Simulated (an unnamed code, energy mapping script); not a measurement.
# CrI2 monolayer: exchange couplings from total energies, part 2 of 3

Wanted: the magnetic order of CrI2 monolayer, its couplings and an estimate of its ordering temperature, by LDA+U (0.88 eV).

LDA with U = 0.88 eV on Cr d, ortho-atomic projectors; plane waves, U on orthogonalised atomic orbitals unless named otherwise, collinear spin, no spin–orbit coupling.

So far. Step 4 (Parallel start in cell A (6 atoms)): The run ends ferromagnetic.

## (5) Order 2: compensated +−, cell A of 6 atoms

This order reverses 4 of the 6 neighbours at 4.10 Å, 4 of the 6 neighbours at 7.10 Å and 0 of the 6 neighbours at 8.20 Å, counted for an average magnetic atom.

input.yaml reads:

```yaml
crystal:
  lattice:
    - [4.101191736, 0.0, 0.0]
    - [-4.101191736, 7.103472458, 0.0]
    - [0.0, 0.0, 18.25888]
  atoms:
    - { symbol: Cr, position: [0.666667, 0.1666665, 0.500291], spin: 3.0 }
    - { symbol: Cr, position: [0.666667, 0.6666665, 0.500291], spin: -3.0 }
    - { symbol: I, position: [3.33e-07, 0.499999834, 0.410759] }
    - { symbol: I, position: [3.33e-07, 0.999999834, 0.410759] }
    - { symbol: I, position: [0.333333667, 0.333333166, 0.589241] }
    - { symbol: I, position: [0.333333667, 0.833333166, 0.589241] }
magnetization:
  spin_polarized: true
kpoints:
  mp_grid: { grid: [10, 5, 1] }
hamiltonian:
  xc: lda
  hubbard:
    sites:
      - { species: Cr, l: d, u_eff: 0.88 }
      - { site: 0, l: d, u_eff: 0.88, starting_ns: [{ spin: up, occupation_matrix: cr1_major }, { spin: down, occupation_matrix: cr1_minor }] }
      - { site: 1, l: d, u_eff: 0.88, starting_ns: [{ spin: up, occupation_matrix: cr1_minor }, { spin: down, occupation_matrix: cr1_major }] }
    projectors: ortho-atomic
    occupation_matrices:
      cr1_major:
        matrix:
          - [0.99, 0.0, 0.0, 0.0, 0.0]
          - [0.0, 0.809, 0.0, 0.0, 0.124]
          - [0.0, 0.0, 0.809, 0.124, 0.0]
          - [0.0, 0.0, 0.124, 0.904, 0.0]
          - [0.0, 0.124, 0.0, 0.0, 0.904]
      cr1_minor:
        matrix:
          - [0.039, 0.0, 0.0, 0.0, 0.0]
          - [0.0, 0.111, 0.0, 0.0, -0.052]
          - [0.0, 0.0, 0.111, -0.052, 0.0]
          - [0.0, 0.0, -0.052, 0.077, 0.0]
          - [0.0, -0.052, 0.0, 0.0, 0.077]
scf:
  occupations: { method: fermi_dirac, width: 0.05 }
output:
  eigenvalues: true
  write_density: true
  write_potential: true
  elf: true
  volumetric_format: npy
```

Launch:

```
$ dft run input.yaml --threads 4 --pin off --max-ram 8192MiB --backend cpu --events-out ev --progress --plain --runs-dir out
```

Numbers of over 12 decimals in the logs are rounded to 6 here.

The program printed:

```text
[...]
Crystal: 6 atoms, lattice volume = 531.931 Å³
Basis set: ecut = 420 eV, 10391 PW (Γ)
Bands: 62, of which v1, the nominal top of the filled ones, is band 48 counted from 1 (47 counted from 0)
Symmetry: 2 space group operations
[...]
k-points: 18 of 50 (time reversal used)
[...]
Starting moments: Σ|m| = 6 μB on 2 of 6 sites
Starting magnetic order: antiferromagnet; a translation exchanges its spin sublattices: spin-degenerate at every k-point
[...]
SCF iter   1: F=—  HF=-36069.338715 eV  |F-HF|=—  |Δ(HF+E_count)|=         —  Δρ=1.75e-2 (↑1.75e-2 ↓1.75e-2)  dr2=6.32e0  dr2_m=3.88e-1  M=0.000 μB ∫|m|=7.664 μB  β_m=1.00  ethr=3.10e-3  ⟨swp⟩=9.4  Hψ=5304  notcnv=0  defer=36
[...]
SCF iter  16: F=-36068.792571 eV  HF=-36068.792571 eV  |F-HF|=2.24e-8  |Δ(HF+E_count)|=   3.64e-9  Δρ=8.83e-7 (↑8.83e-7 ↓8.83e-7)  dr2=2.29e-8  dr2_m=8.01e-10  M=0.000 μB ∫|m|=8.385 μB  ethr=1.15e-12  ⟨swp⟩=1.0  Hψ=3340  notcnv=0
SCF 1 converged in 16 iterations: F = -36068.792571 eV  dr2 = 2.29e-8
[...]
SCF converged after 16 iterations
[...]
Magnetization: 0.0000 μB (48.0000 up, 48.0000 down)
Absolute magnetization: 8.3870 μB (∫|ρ↑−ρ↓|, with the PAW one-centre terms)
[...]
Per-site moments (μB) at R_I (Å): [(3.704365, 1.184412), (-3.704365, 1.184412), (0.011788, 1.186897), (-0.011788, 1.186897), (-0.011500, 1.184412), (0.011500, 1.184412)]
Free energy (F): -36068.792571 eV
[...]
Internal energy: -36068.733755 eV  (E = F + TS)
E sigma→0 (E₀):  -36068.763163 eV
Entropy (-TS):   -0.058816 eV (-9.803 meV/atom)
Fermi energy:    -0.328239 eV
[...]
--- Specified on-site occupations, and those of the state reported ---
  electrons in the specified blocks: 9.6620 specified, 9.6750 found
[...]
--- Band table (eV; the first three rows and the last of 36) ---
  k-point 0 ↑: bands = [... 44 lower, -1.9362, -1.8072, -1.8061, -0.2123, -0.0995, 1.2734, 1.7173, 1.9567, ... 10 higher]
  k-point 1 ↑: bands = [... 44 lower, -2.1265, -1.7083, -1.6529, -0.2703, -0.1864, 1.2679, 1.8520, 1.9410, ... 10 higher]
  k-point 2 ↑: bands = [... 44 lower, -2.1354, -1.6715, -1.5904, -0.5150, -0.1446, 1.2582, 1.9123, 1.9770, ... 10 higher]
  k-point 17 ↓: bands = [... 44 lower, -1.9376, -1.8170, -1.6602, -0.5375, -0.2178, 1.6673, 1.7652, 1.9307, ... 10 higher]
Occupation matrices written to <dir>
```

It took 36 s on 4 threads of Arm Neoverse V2, shared host; peak memory 1.8 GiB; 2.3 min of CPU time.

Spin moment in the sphere by atom:

| atom | spin moment in the sphere (μB) |
| --- | --- |
| Cr1 | 3.70 |
| Cr2 | -3.70 |
| I3 | 0.01 |
| I4 | -0.01 |
| I5 | -0.01 |
| I6 | 0.01 |

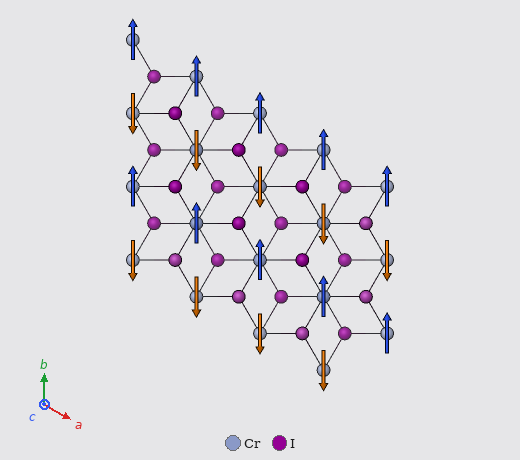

Spin moment in the sphere as arrows, the longest 3.70 μB. Up and down stand for the sign. Arrows give size and sign along the axis of quantisation, drawn up and down the page. The two directions have two colours. 3×1×1 cells are drawn. Some periodic images of atoms are drawn too.

The run ends antiferromagnetic, 8.12 meV a magnetic atom above the parallel order of its cell (energies taken at zero occupation width, not the printed F).

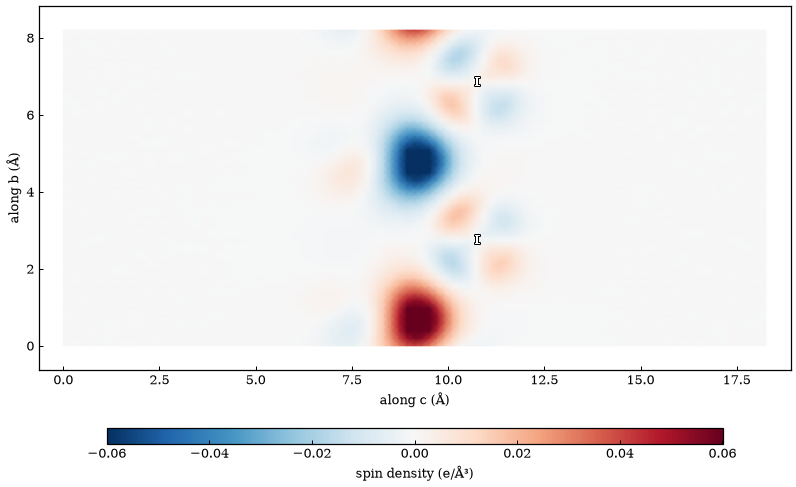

Spin density in the cb plane at fractional x = 0.333, with atoms of I within 0.2 Å of it.

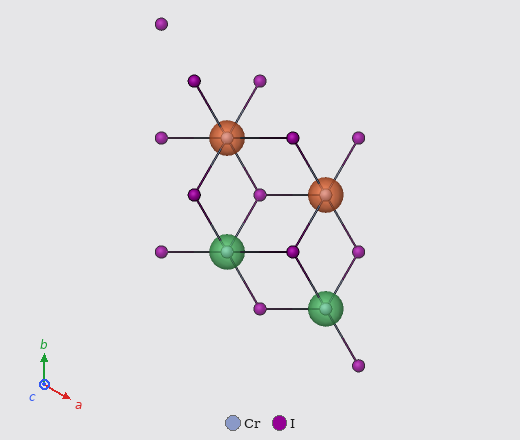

Surfaces of spin density = ±0.98 e/Å³, which hold about 50 % of the integral of its size. The two colours are the two signs. 2×1×1 cells are drawn. Bonds to atoms that aren't drawn are left out.

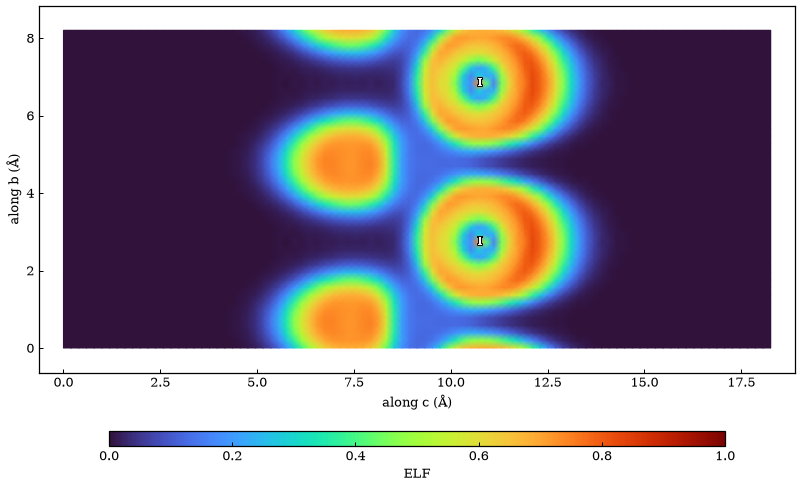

ELF in the cb plane at fractional x = 0.333, with atoms of I within 0.2 Å of it. It is the smooth field of the valence electrons, not physical close to the nuclei.

## (6) Parallel start in cell B (9 atoms)

A new cell needs its own zero of energy.

input.yaml reads:

```yaml
crystal:
  lattice:
    - [0.0, 7.103472458, 0.0]
    - [-6.151787604, 10.655208687, 0.0]
    - [0.0, 0.0, 18.25888]
  atoms:
    - { symbol: Cr, position: [0.666667, 0.666666333, 0.500291], spin: 3.0 }
    - { symbol: Cr, position: [0.666667, 0.999999667, 0.500291], spin: 3.0 }
    - { symbol: Cr, position: [0.666667, 0.333333, 0.500291], spin: 3.0 }
    - { symbol: I, position: [3.33e-07, 0.333333, 0.410759] }
    - { symbol: I, position: [3.33e-07, 0.666666334, 0.410759] }
    - { symbol: I, position: [3.33e-07, 0.999999667, 0.410759] }
    - { symbol: I, position: [0.333333667, 0.999999666, 0.589241] }
    - { symbol: I, position: [0.333333667, 0.333333, 0.589241] }
    - { symbol: I, position: [0.333333667, 0.666666333, 0.589241] }
magnetization:
  spin_polarized: true
kpoints:
  mp_grid: { grid: [9, 9, 1] }
hamiltonian:
  xc: lda
  hubbard:
    sites:
      - { species: Cr, l: d, u_eff: 0.88 }
      - { site: 0, l: d, u_eff: 0.88, starting_ns: [{ spin: up, occupation_matrix: cr1_major }, { spin: down, occupation_matrix: cr1_minor }] }
      - { site: 1, l: d, u_eff: 0.88, starting_ns: [{ spin: up, occupation_matrix: cr1_major }, { spin: down, occupation_matrix: cr1_minor }] }
      - { site: 2, l: d, u_eff: 0.88, starting_ns: [{ spin: up, occupation_matrix: cr1_major }, { spin: down, occupation_matrix: cr1_minor }] }
    projectors: ortho-atomic
    occupation_matrices:
      cr1_major:
        matrix:
          - [0.99, 0.0, 0.0, 0.0, 0.0]
          - [0.0, 0.809, 0.0, 0.0, 0.124]
          - [0.0, 0.0, 0.809, 0.124, 0.0]
          - [0.0, 0.0, 0.124, 0.904, 0.0]
          - [0.0, 0.124, 0.0, 0.0, 0.904]
      cr1_minor:
        matrix:
          - [0.039, 0.0, 0.0, 0.0, 0.0]
          - [0.0, 0.111, 0.0, 0.0, -0.052]
          - [0.0, 0.0, 0.111, -0.052, 0.0]
          - [0.0, 0.0, -0.052, 0.077, 0.0]
          - [0.0, -0.052, 0.0, 0.0, 0.077]
scf:
  occupations: { method: fermi_dirac, width: 0.05 }
output:
  eigenvalues: true
```

The program printed:

```text
[...]
Crystal: 9 atoms, lattice volume = 797.896 Å³
Basis set: ecut = 420 eV, 15583 PW (Γ)
Bands: 92, of which v1, the nominal top of the filled ones, is band 72 counted from 1 (71 counted from 0)
Symmetry: 18 space group operations
[...]
k-points: 12 of 81 (time reversal used)
[...]
Starting moments: Σ|m| = 9 μB on 3 of 9 sites
[...]
k-point 1 ↑: bands = [... 68 lower, -1.9954, -1.8476, -1.7628, -1.7467, -1.7147, -1.6978, -1.6767, -0.5191, ... 16 higher]
  k-point 2 ↑: bands = [... 68 lower, -1.9479, -1.8318, -1.7972, -1.7298, -1.7250, -1.6518, -1.6056, -0.5789, ... 16 higher]
  k-point 11 ↓: bands = [... 68 lower, 1.1416, 2.0339, 2.0339, 2.0339, 2.1075, 2.1075, 2.1075, 2.3732, ... 16 higher]
Occupation matrices written to <dir>
[key lines of the parts left out:]
SCF converged after 14 iterations
Magnetization: 12.0000 μB (78.0000 up, 66.0000 down)
Free energy (F): -54103.219863 eV
Fermi energy:    -0.292199 eV
```

Elapsed: 94 s, on 4 threads; peak memory 2.7 GiB.

The run ends ferromagnetic. For each magnetic atom its energy differs from the parallel run of the first cell by -2.31 meV, an error that one common reference would have brought in.

## (7) Order 4: uncompensated ++−, cell B of 9 atoms

This order reverses 4 of the 6 neighbours at 4.10 Å, 0 of the 6 neighbours at 7.10 Å and 4 of the 6 neighbours at 8.20 Å, counted for an average magnetic atom.

input.yaml: that of step 6 with these lines changed.

```diff
@@ -8,3 +8,3 @@
     - { symbol: Cr, position: [0.666667, 0.999999667, 0.500291], spin: 3.0 }
-    - { symbol: Cr, position: [0.666667, 0.333333, 0.500291], spin: 3.0 }
+    - { symbol: Cr, position: [0.666667, 0.333333, 0.500291], spin: -3.0 }
     - { symbol: I, position: [3.33e-07, 0.333333, 0.410759] }
@@ -26,3 +26,3 @@
       - { site: 1, l: d, u_eff: 0.88, starting_ns: [{ spin: up, occupation_matrix: cr1_major }, { spin: down, occupation_matrix: cr1_minor }] }
-      - { site: 2, l: d, u_eff: 0.88, starting_ns: [{ spin: up, occupation_matrix: cr1_major }, { spin: down, occupation_matrix: cr1_minor }] }
+      - { site: 2, l: d, u_eff: 0.88, starting_ns: [{ spin: up, occupation_matrix: cr1_minor }, { spin: down, occupation_matrix: cr1_major }] }
     projectors: ortho-atomic
```

The program printed:

```text
[...]
Crystal: 9 atoms, lattice volume = 797.896 Å³
Basis set: ecut = 420 eV, 15583 PW (Γ)
Bands: 92, of which v1, the nominal top of the filled ones, is band 72 counted from 1 (71 counted from 0)
Symmetry: 6 space group operations
[...]
k-points: 12 of 81 (time reversal used)
[...]
Starting moments: Σ|m| = 9 μB on 3 of 9 sites
[...]
k-point 1 ↑: bands = [... 68 lower, -1.8020, -1.7575, -1.7321, -1.7114, -0.4481, -0.4291, -0.2290, -0.1672, ... 16 higher]
  k-point 2 ↑: bands = [... 68 lower, -1.7867, -1.7446, -1.6893, -1.6820, -0.4873, -0.4529, -0.2843, -0.1797, ... 16 higher]
  k-point 11 ↓: bands = [... 68 lower, -1.7438, -0.3172, -0.3172, 1.2878, 1.4793, 1.4793, 1.9890, 2.0476, ... 16 higher]
Occupation matrices written to <dir>
[key lines of the parts left out:]
SCF converged after 25 iterations
Magnetization: 3.9521 μB (73.9761 up, 70.0239 down)
Free energy (F): -54103.081068 eV
Fermi energy:    -0.344258 eV
```

Wall time 1.9 min (4 threads); peak memory 2.7 GiB.

The run ends ferrimagnetic, 54.14 meV a magnetic atom above the parallel order of its cell (energies taken at zero occupation width, not the printed F).

## (8) Parallel start in cell C (9 atoms)

The parallel order again, as the reference for this cell.

This run holds the same structure in another cell (a 7.103 → 4.101 Å, γ 30.0 → 120.0°).

input.yaml reads:

```yaml
crystal:
  lattice:
    - [4.101191736, 0.0, 0.0]
    - [-6.151787604, 10.655208687, 0.0]
    - [0.0, 0.0, 18.25888]
  atoms:
    - { symbol: Cr, position: [0.666667, 0.111111, 0.500291], spin: 3.0 }
    - { symbol: Cr, position: [0.666667, 0.444444333, 0.500291], spin: 3.0 }
    - { symbol: Cr, position: [0.666667, 0.777777667, 0.500291], spin: 3.0 }
    - { symbol: I, position: [3.33e-07, 0.333333222, 0.410759] }
    - { symbol: I, position: [3.33e-07, 0.666666556, 0.410759] }
    - { symbol: I, position: [3.33e-07, 0.999999889, 0.410759] }
    - { symbol: I, position: [0.333333667, 0.222222111, 0.589241] }
    - { symbol: I, position: [0.333333667, 0.555555444, 0.589241] }
    - { symbol: I, position: [0.333333667, 0.888888778, 0.589241] }
magnetization:
  spin_polarized: true
kpoints:
  mp_grid: { grid: [9, 3, 1] }
hamiltonian:
  xc: lda
  hubbard:
    sites:
      - { species: Cr, l: d, u_eff: 0.88 }
      - { site: 0, l: d, u_eff: 0.88, starting_ns: [{ spin: up, occupation_matrix: cr1_major }, { spin: down, occupation_matrix: cr1_minor }] }
      - { site: 1, l: d, u_eff: 0.88, starting_ns: [{ spin: up, occupation_matrix: cr1_major }, { spin: down, occupation_matrix: cr1_minor }] }
      - { site: 2, l: d, u_eff: 0.88, starting_ns: [{ spin: up, occupation_matrix: cr1_major }, { spin: down, occupation_matrix: cr1_minor }] }
    projectors: ortho-atomic
    occupation_matrices:
      cr1_major:
        matrix:
          - [0.99, 0.0, 0.0, 0.0, 0.0]
          - [0.0, 0.809, 0.0, 0.0, 0.124]
          - [0.0, 0.0, 0.809, 0.124, 0.0]
          - [0.0, 0.0, 0.124, 0.904, 0.0]
          - [0.0, 0.124, 0.0, 0.0, 0.904]
      cr1_minor:
        matrix:
          - [0.039, 0.0, 0.0, 0.0, 0.0]
          - [0.0, 0.111, 0.0, 0.0, -0.052]
          - [0.0, 0.0, 0.111, -0.052, 0.0]
          - [0.0, 0.0, -0.052, 0.077, 0.0]
          - [0.0, -0.052, 0.0, 0.0, 0.077]
scf:
  occupations: { method: fermi_dirac, width: 0.05 }
output:
  eigenvalues: true
```

The program printed:

```text
[...]
Crystal: 9 atoms, lattice volume = 797.896 Å³
Basis set: ecut = 420 eV, 15569 PW (Γ)
Bands: 92, of which v1, the nominal top of the filled ones, is band 72 counted from 1 (71 counted from 0)
Symmetry: 6 space group operations
[...]
k-points: 10 of 27 (time reversal used)
[...]
Starting moments: Σ|m| = 9 μB on 3 of 9 sites
[...]
k-point 1 ↑: bands = [... 68 lower, -2.0889, -1.8681, -1.7627, -1.7513, -1.6714, -1.6271, -1.5736, -0.5858, ... 16 higher]
  k-point 2 ↑: bands = [... 68 lower, -2.0640, -1.8206, -1.7513, -1.6907, -1.6772, -1.6271, -1.6184, -0.4874, ... 16 higher]
  k-point 9 ↓: bands = [... 68 lower, 1.6763, 1.7683, 1.9745, 2.0354, 2.0354, 2.0402, 2.0402, 2.3005, ... 16 higher]
Occupation matrices written to <dir>
[key lines of the parts left out:]
SCF converged after 14 iterations
Magnetization: 12.0000 μB (78.0000 up, 66.0000 down)
Free energy (F): -54103.214521 eV
Fermi energy:    -0.297873 eV
```

Run time: 66 s. Hardware: 4 threads; peak memory 2.4 GiB; 4.1 min of CPU time.

The run ends ferromagnetic. For each magnetic atom its energy differs from the parallel run of the first cell by 0.26 meV, an error that one common reference would have brought in.

## (9) Uncompensated ++− start in cell C (9 atoms)

This order reverses 2.67 of the 6 neighbours at 4.10 Å, 4 of the 6 neighbours at 7.10 Å and 2.67 of the 6 neighbours at 8.20 Å, counted for an average magnetic atom.

input.yaml: that of step 8 with these lines changed.

```diff
@@ -8,3 +8,3 @@
     - { symbol: Cr, position: [0.666667, 0.444444333, 0.500291], spin: 3.0 }
-    - { symbol: Cr, position: [0.666667, 0.777777667, 0.500291], spin: 3.0 }
+    - { symbol: Cr, position: [0.666667, 0.777777667, 0.500291], spin: -3.0 }
     - { symbol: I, position: [3.33e-07, 0.333333222, 0.410759] }
@@ -26,3 +26,3 @@
       - { site: 1, l: d, u_eff: 0.88, starting_ns: [{ spin: up, occupation_matrix: cr1_major }, { spin: down, occupation_matrix: cr1_minor }] }
-      - { site: 2, l: d, u_eff: 0.88, starting_ns: [{ spin: up, occupation_matrix: cr1_major }, { spin: down, occupation_matrix: cr1_minor }] }
+      - { site: 2, l: d, u_eff: 0.88, starting_ns: [{ spin: up, occupation_matrix: cr1_minor }, { spin: down, occupation_matrix: cr1_major }] }
     projectors: ortho-atomic
```

The program printed:

```text
[...]
Crystal: 9 atoms, lattice volume = 797.896 Å³
Basis set: ecut = 420 eV, 15569 PW (Γ)
Bands: 92, of which v1, the nominal top of the filled ones, is band 72 counted from 1 (71 counted from 0)
Symmetry: 2 space group operations
[...]
k-points: 10 of 27 (time reversal used)
[...]
Starting moments: Σ|m| = 9 μB on 3 of 9 sites
[...]
k-point 1 ↑: bands = [... 68 lower, -1.7679, -1.7101, -1.6892, -1.6040, -0.4690, -0.2543, -0.1783, -0.1044, ... 16 higher]
  k-point 2 ↑: bands = [... 68 lower, -1.8511, -1.7161, -1.7105, -1.6428, -0.4348, -0.3596, -0.2993, -0.1483, ... 16 higher]
  k-point 9 ↓: bands = [... 68 lower, -1.7430, -0.3672, -0.2626, 1.3801, 1.4482, 1.8187, 1.9294, 1.9764, ... 16 higher]
Occupation matrices written to <dir>
[key lines of the parts left out:]
SCF converged after 34 iterations
Magnetization: 3.9741 μB (73.9871 up, 70.0129 down)
Free energy (F): -54103.117841 eV
Fermi energy:    -0.323880 eV
```

Elapsed: 1.8 min, on 4 threads; peak memory 2.4 GiB; 7 min of CPU time.

The run ends ferrimagnetic, 37.12 meV a magnetic atom above the parallel order of its cell (energies taken at zero occupation width, not the printed F).

(Continued in part 3 of 3.)

[Logs and program files are shortened in this print: banners, set-up blocks, solver, clock and traceback lines can be left out without a mark of their own.]

[Logs are printed without paths, hosts, clocks, repeated set-up lines and the standing remarks that a program may print on its own settings, such as how far it seeks lower states.]

[Hosts, paths, dates, database ids (printed as entryN), source tags and the programs' standing remarks are cut or masked in the printed files.]

[Where a cell is said to come from a database of computed structures, the database is the Materials Project.]
